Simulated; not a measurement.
**Collinear magnetic orders of La3Ni2O7**

Wanted: the moments of La3Ni2O7 and the energy of each order that was tried.

Calculated with an electronic-structure code; PBEsol with U = 6 eV on Ni d; plane-wave spin-polarised DFT, collinear, default PAW files, self-consistent single point.

### 1. Set-up

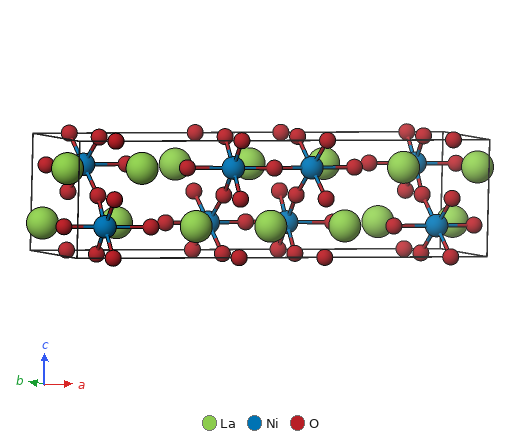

The starting structure, seen slightly off an axis (lanthanum green, nickel blue, oxygen red). This picture shows the conventional cell, with its axes. Some periodic images of atoms are drawn too.

### 2. Order 1, typed as ferro ++++

The first start has every moment pointing the same way.

The input, input.yaml:

```yaml
crystal:
  lattice:
    - [10.259245, -2.72428, 0.0]
    - [10.259245, 2.72428, 0.0]
    - [0.0, 0.0, 5.39283]
  atoms:
    - { symbol: La, position: [0.2466, 0.7534, 0.75] }
    - { symbol: La, position: [0.7534, 0.2466, 0.25] }
    - { symbol: La, position: [0.05896, 0.57876, 0.75] }
    - { symbol: La, position: [0.57876, 0.05896, 0.25] }
    - { symbol: La, position: [0.94104, 0.42124, 0.25] }
    - { symbol: La, position: [0.42124, 0.94104, 0.75] }
    - { symbol: Ni, position: [0.84088, 0.35048, 0.75], spin: 2.0 }
    - { symbol: Ni, position: [0.35048, 0.84088, 0.25], spin: 2.0 }
    - { symbol: Ni, position: [0.15912, 0.64952, 0.25], spin: 2.0 }
    - { symbol: Ni, position: [0.64952, 0.15912, 0.75], spin: 2.0 }
    - { symbol: O, position: [0.9849, 0.4227, 0.75] }
    - { symbol: O, position: [0.4227, 0.9849, 0.25] }
    - { symbol: O, position: [0.0151, 0.5773, 0.25] }
    - { symbol: O, position: [0.5773, 0.0151, 0.75] }
    - { symbol: O, position: [0.08837, 0.08837, 0.5] }
    - { symbol: O, position: [0.91163, 0.91163, 0.0] }
    - { symbol: O, position: [0.91163, 0.91163, 0.5] }
    - { symbol: O, position: [0.08837, 0.08837, 0.0] }
    - { symbol: O, position: [0.60442, 0.60442, 0.0] }
    - { symbol: O, position: [0.39558, 0.39558, 0.5] }
    - { symbol: O, position: [0.39558, 0.39558, 0.0] }
    - { symbol: O, position: [0.60442, 0.60442, 0.5] }
    - { symbol: O, position: [0.7062, 0.2938, 0.75] }
    - { symbol: O, position: [0.2938, 0.7062, 0.25] }
magnetization:
  spin_polarized: true
kpoints:
  mp_grid: { grid: [6, 6, 6] }
hamiltonian:
  xc: pbesol
  hubbard: { sites: [{ species: Ni, l: d, u_eff: 6.0 }] }
scf:
  occupations: { method: fermi_dirac, width: 0.02 }
checkpoint:
  write: ground.run
  compress: false
  write_wavefunctions: false
  write_every: 100000
```

On the command line:

```sh
dft run input.yaml --threads 32 --pin off --max-ram 143360MiB --backend cuda --events-out ev --progress --plain --runs-dir out
```

Numbers of over 12 decimals in the logs are rounded to 6 here.

The log of the run:

```text
La: projections on atomic orbitals take those of the free atom [Kr 4d10] 4f0 5s2 5p6 5d1 6s2, of charge +0.00 (hamiltonian.pseudopotentials.projection_atoms); the dataset's partial waves leave at most 1.9e-5 of an orbital's norm unspanned inside its sphere
Ni: projections on atomic orbitals take those of the free atom [Ne] 3s2 3p6 3d8 4s2, of charge +0.00 (hamiltonian.pseudopotentials.projection_atoms); the dataset's partial waves leave at most 1.6e-6 of an orbital's norm unspanned inside its sphere
O: projections on atomic orbitals take those of the free atom [He] 2s2 2p4, of charge +0.00 (hamiltonian.pseudopotentials.projection_atoms); the dataset's partial waves leave at most 1.9e-8 of an orbital's norm unspanned inside its sphere
Engine: dft, aarch64-unknown-linux-gnu
Pseudopotentials: kind: paw
Pseudopotential: La, paw, valence charge 11, recommended cutoff 420 eV (normal), La.paw
Pseudopotential: Ni, paw, valence charge 18, recommended cutoff 420 eV (normal), Ni.paw
Pseudopotential: O, paw, valence charge 6, recommended cutoff 420 eV (normal), O.paw
Functional definition: PBEsol
  exchange = pbesol_x
  correlation = pbesol_c
concurrent solve slots: 26 of 32 are kept, ahead of what memory takes: no pass of the eigensolver takes more rounds on 26
[...]
Crystal: 24 atoms, lattice volume = 301.449 Å³
Basis set: ecut = 420 eV, 5865 PW (Γ)
Bands: 139, of which v1, the nominal top of the filled ones, is band 111 counted from 1 (110 counted from 0)
Symmetry: 8 space group operations
Space group: Cmcm (ITA 63), of the structure as read, at distance tolerance 6.7e-5 Å
Magnetic group: BNS 63.457 (UNI 555), of the structure as read, at distance tolerance 6.7e-5 Å
k-points: 52 of 216
Non-local potential: La, projectors of the file, l = 0: 3, l = 1: 2, l = 2: 2, l = 3: 3
Non-local potential: Ni, projectors of the file, l = 0: 3, l = 1: 2, l = 2: 3, l = 3: 1
Non-local potential: O, projectors of the file, l = 0: 2, l = 1: 2, l = 2: 1
PAW form: soft (Blöchl's): semilocal exchange-correlation on the pseudo side does not see the compensation charge
PAW frozen core: La, regenerated for the run's functional, and the local potential with it (the file was generated under x = pbe(κ = 0.804, μ = 0.219515), c = pbe(β = 0.066725))
PAW frozen core: Ni, regenerated for the run's functional, and the local potential with it (the file was generated under x = pbe(κ = 0.804, μ = 0.219515), c = pbe(β = 0.066725))
PAW frozen core: O, regenerated for the run's functional, and the local potential with it (the file was generated under x = pbe(κ = 0.804, μ = 0.219515), c = pbe(β = 0.066725))
PAW one-centre angular grid: La, 590 points (default); XC on 64 Gauss nodes
PAW one-centre angular grid: Ni, 590 points (default); XC on 64 Gauss nodes
PAW one-centre angular grid: O, 110 points (default); XC on 64 Gauss nodes
Initial density: superposition of atomic densities (chi_scale 0.1, normalization cell, long waves kept (reshape's long-wave potential 0.63 eV rms))
Starting moments: Σ|m| = 8 μB on 4 of 24 sites
Initial wavefunctions: pseudopotential atomic-orbital guess
[...]
Functional: x = pbesol(κ = 0.804, μ = 0.123457), c = pbesol(β = 0.046)
SCF iter   1: F=—  HF=-68058.189544 eV  |F-HF|=—  |Δ(HF+E_count)|=         —  Δρ=1.67e-1 (↑6.41e-2 ↓1.67e-1)  dr2=1.17e2  dr2_m=1.60e1  M=1.929 μB ∫|m|=2.535 μB  β_m=0.30  ethr=3.10e-3  ⟨swp⟩=4.8  Hψ=47515  notcnv=0
preconditioner: auto → Kerker (q_TF=auto, 2.593 Å⁻¹)  [metal: Δε(μ)=0.012 eV  Ē_g=9.535 eV  σ=0.020 eV  W_gap=0.15  n_scr=78 (ndim 8)  ℏωp=28.5 eV  f_vac=0.000  D(μ)=8.67/eV (n_scr^D=56)]
spin=Collinear: Kerker preconditioning applied to the charge; magnetization (m = ρ↑ − ρ↓) channel mixes plain (no charge-response kernel on spin).
SCF iter   2: F=—  HF=-68050.681385 eV  |F-HF|=—  |Δ(HF+E_count)|=    7.51e0  Δρ=4.89e-2 (↑3.71e-2 ↓4.89e-2)  dr2=1.46e1  dr2_m=7.51e-1  M=6.140 μB ∫|m|=6.431 μB  β_m=0.30  ethr=3.10e-3  ⟨swp⟩=4.0  Hψ=32538  notcnv=0  defer=2106
[...]
SCF iter  12: F=—  HF=-68055.436102 eV  |F-HF|=—  |Δ(HF+E_count)|=   2.79e-2  Δρ=5.35e-4 (↑3.67e-4 ↓5.35e-4)  dr2=1.14e-3  dr2_m=3.92e-4  M=6.000 μB ∫|m|=6.564 μB  β_m=0.30  ethr=5.43e-6  ⟨swp⟩=3.2  Hψ=21386  notcnv=0  defer=2135
Mixer restart at iter 12: flushing history
spin-set hold released at iteration 12 (site moments contracting): the magnetisation degrees of freedom join the quasi-Newton model from the next iteration; the mixer history was flushed
SCF iter  13: F=—  HF=-68055.452567 eV  |F-HF|=—  |Δ(HF+E_count)|=   1.65e-2  Δρ=9.95e-4 (↑3.14e-4 ↓9.95e-4)  dr2=2.44e-3  dr2_m=1.01e-3  M=6.000 μB ∫|m|=6.589 μB  β_m=0.58  ethr=5.14e-7  ⟨swp⟩=3.1  Hψ=20022  notcnv=0  defer=2135
SCF iter  14: F=—  HF=-68055.476721 eV  |F-HF|=—  |Δ(HF+E_count)|=   2.42e-2  Δρ=1.27e-3 (↑1.27e-3 ↓4.67e-4)  dr2=3.67e-3  dr2_m=8.01e-4  M=6.000 μB ∫|m|=6.658 μB  β_m=0.59  ethr=5.14e-7  ⟨swp⟩=4.3  Hψ=30149  notcnv=0  defer=2142
Mixer restart at iter 14: flushing history
SCF iter  15: F=—  HF=-68046.374146 eV  |F-HF|=—  |Δ(HF+E_count)|=         —  Δρ=2.39e-3 (↑3.63e-4 ↓2.39e-3)  dr2=1.20e-2  dr2_m=4.43e-3  M=6.000 μB ∫|m|=6.659 μB  β_m=1.00  ethr=5.14e-7  ⟨swp⟩=4.2  Hψ=42415  notcnv=0  defer=2157
[...]
SCF iter  16: F=—  HF=-68055.480498 eV  |F-HF|=—  |Δ(HF+E_count)|=    9.11e0  Δρ=2.96e-3 (↑1.44e-3 ↓2.96e-3)  dr2=3.10e-2  dr2_m=2.49e-3  M=6.000 μB ∫|m|=6.644 μB  β_m=0.59  ethr=2.25e-5  ⟨swp⟩=5.1  Hψ=30771  notcnv=0  defer=2167
SCF iter  17: F=—  HF=-68055.477391 eV  |F-HF|=—  |Δ(HF+E_count)|=   3.11e-3  Δρ=1.43e-3 (↑1.43e-3 ↓1.13e-3)  dr2=8.67e-3  dr2_m=6.89e-4  M=6.000 μB ∫|m|=6.672 μB  β_m=0.52  ethr=1.40e-5  ⟨swp⟩=3.9  Hψ=29206  notcnv=0  defer=2149
SCF iter  18: F=—  HF=-68055.475297 eV  |F-HF|=—  |Δ(HF+E_count)|=   2.09e-3  Δρ=6.76e-4 (↑2.12e-4 ↓6.76e-4)  dr2=5.44e-4  dr2_m=3.71e-4  M=6.000 μB ∫|m|=6.667 μB  β_m=0.65  ethr=3.91e-6  ⟨swp⟩=3.3  Hψ=25485  notcnv=0  defer=2144
SCF iter  19: F=—  HF=-68055.476312 eV  |F-HF|=—  |Δ(HF+E_count)|=   1.02e-3  Δρ=3.87e-4 (↑1.36e-4 ↓3.87e-4)  dr2=3.86e-4  dr2_m=7.71e-5  M=6.000 μB ∫|m|=6.677 μB  β_m=0.70  ethr=2.45e-7  ⟨swp⟩=2.5  Hψ=24861  notcnv=0  defer=2142
[...]
SCF iter  29: F=—  HF=-68055.477944 eV  |F-HF|=—  |Δ(HF+E_count)|=   2.65e-7  Δρ=1.05e-5 (↑5.78e-6 ↓1.05e-5)  dr2=4.41e-7  dr2_m=5.42e-8  M=6.000 μB ∫|m|=6.683 μB  β_m=0.88  ethr=6.51e-10  ⟨swp⟩=2.1  Hψ=24756  notcnv=0  defer=2124
SCF iter  30: F=—  HF=-68055.477944 eV  |F-HF|=—  |Δ(HF+E_count)|=   1.85e-7  Δρ=5.91e-6 (↑3.93e-6 ↓5.91e-6)  dr2=2.64e-7  dr2_m=1.63e-8  M=6.000 μB ∫|m|=6.683 μB  β_m=0.75  ethr=1.99e-10  ⟨swp⟩=2.1  Hψ=23913  notcnv=0  defer=2124
SCF iter  31: F=-68055.477944 eV  HF=-68055.477944 eV  |F-HF|=2.68e-8  |Δ(HF+E_count)|=   4.36e-8  Δρ=1.96e-6 (↑8.57e-7 ↓1.96e-6)  dr2=3.71e-8  dr2_m=2.23e-9  M=6.000 μB ∫|m|=6.683 μB  ethr=4.50e-11  ⟨swp⟩=2.5  Hψ=38219  notcnv=0
SCF 1 converged in 31 iterations: F = -68055.477944 eV  dr2 = 3.71e-8
  greatest PAW one-centre occupation: 1.002 electrons in one spin orbital (limit 2), on the Ni atom at site 9 (counted from 0), in its partial waves of l = 1
SCF converged after 31 iterations
Magnetization: 6.0000 μB (114.0000 up, 108.0000 down)
Absolute magnetization: 6.6886 μB (∫|ρ↑−ρ↓|, with the PAW one-centre terms)
Spin contamination: 0.4424 ħ² per cell (⟨S²⟩ above its minimum at these occupations)
Per-site moments (μB) at R_I (Å): [(0.000825099, 1.0329652476), (0.000825099, 1.0329652476), (0.00393734, 0.978204), (0.00393734, 0.978204), (0.00393734, 0.978204), (0.00393734, 0.978204), (1.440723, 0.786425), (1.440723, 0.786425), (1.440723, 0.786425), (1.440723, 0.786425), (0.027550, 0.918665), (0.027550, 0.918665), (0.027550, 0.918665), (0.027550, 0.918665), (-0.026871, 0.800666), (-0.026871, 0.80 [...]
Free energy (F): -68055.477944 eV
Harris-Foulkes:  -68055.477944 eV  (|F-HF|=2.68e-8)
Internal energy: -68055.475213 eV  (E = F + TS)
E sigma→0 (E₀):  -68055.476579 eV
Entropy (-TS):   -0.002731 eV (-0.114 meV/atom)
Fermi energy:    12.621092 eV
--- Per-component energies (eV) ---
  E_band       = -1349.345402
  E_kinetic    = 4701.024560
  E_local      = -27385.948686  (includes V_loc(G=0)·N_el)
  E_nonlocal   = 3815.755006
  E_hartree    = 11598.648635
  E_xc         = -2189.339834
  E_vxc        = -2631.795430  (∫ρ·V_xc dr)
  E_hubbard    = 5.750214  (on-site DFT+U / exact-exchange correction)
  E_vhub       = -87.220944  (the Hubbard potential's part of the band-sum identity)
  E_paw        = -40474.543777  (= ΣΔE_a)
  E_vpaw       = -2958.472194  (= ΣTr[D̂ρ^β])
  E_aug_tail   = 0.035018  (compensation charges beyond the density's cutoff)
  E_ewald      = -18129.156592
  E_core_change = 2.300243  (= ΣΔE_core)
  E_smearing   = -0.002731  (= −TS)
  E_closure    = 0.000000  (closes the sum)
  Σ components = -68055.477944   (vs F -68055.477944, Δ=0.00e0)
Occupation matrices written to <dir>
```

The job ended after 9.7 s (1 × NVIDIA GB200 with 32 threads of Arm Neoverse V2, shared host; peak memory 3.3 GiB; 2.3 min of CPU time).

Reading the cycles: dr2 is the Hartree energy of the density residual (eV), the measure of convergence; HF is the Harris–Foulkes estimate of the energy, which meets the free energy F at convergence.

Site moment by atom:

```csv
atom,site moment (μB)
La1,0.00
La2,0.00
La3,0.00
La4,0.00
La5,0.00
La6,0.00
Ni7,1.44
Ni8,1.44
Ni9,1.44
Ni10,1.44
O11,0.03
O12,0.03
O13,0.03
O14,0.03
O15,-0.03
O16,-0.03
O17,-0.03
O18,-0.03
O19,-0.03
O20,-0.03
O21,-0.03
O22,-0.03
O23,0.00
O24,0.00
```

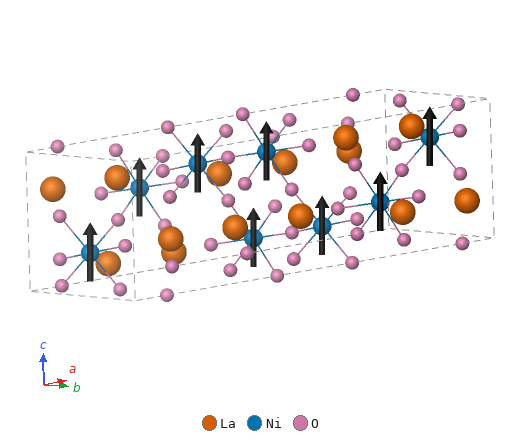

Site moment as arrows, the longest 1.44 μB. Up and down stand for the sign. Arrows give size and sign along the axis of quantisation, drawn up and down the page. Some periodic images of atoms are drawn too.

The run ends ferromagnetic, with moments up to 1.44 μB.

[end of part 1 of 2]

[Logs and program files are shortened in this print: banners, set-up blocks, solver, clock and traceback lines can be left out without a mark of their own.]

[Logs are printed without paths, hosts, clocks, repeated set-up lines and the standing remarks that a program may print on its own settings, such as how far it seeks lower states.]

[Hosts, paths, dates, database ids (printed as entryN), source tags and the programs' standing remarks are cut or masked in the printed files.]

[Where a cell is said to come from a database of computed structures, the database is the Materials Project.]
